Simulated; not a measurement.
# Electron bands of CuCl

Nantokite (CuCl) (space group F4̄3m, No. 216), with a = 5.406 Å. The bands below were calculated with the PBEsol functional (a plane-wave cutoff of 420 eV and 12 × 12 × 12 k-points). Dots are the computed points. Zero is the top of the valence band.

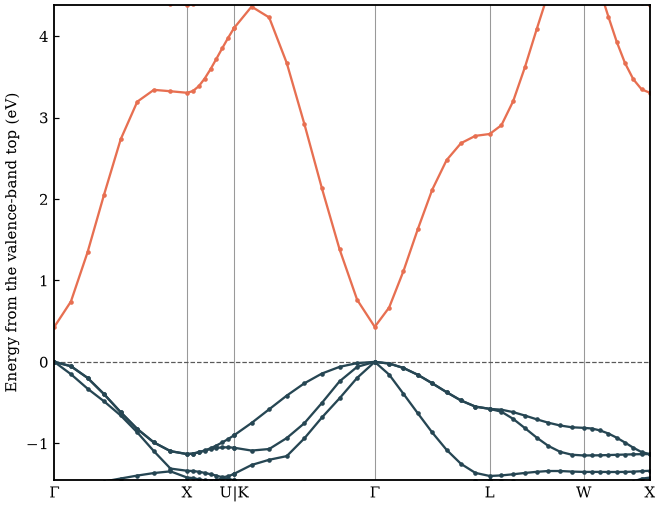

**Where on the path is the highest filled state?** At Γ.

**Where does the lowest empty state lie?** At Γ.

**Is the gap on this path direct, and how large is it?** Direct, 0.43 eV.

PBEsol as a rule gives too small a gap, so the measured one is probably larger.

Measured cost of the runs behind these results (PBEsol, CuCl, 2 atoms, k-mesh 12×12×12, cutoff 420 eV), all on 4 threads of Arm Neoverse V2, shared host:

| run | dense mesh | wall time |
| --- | --- | --- |
| SCF | – | 1.5 s |
| SCF, dense-mesh levels and bands, from a saved state | 16×16×16 | 3.4 s |
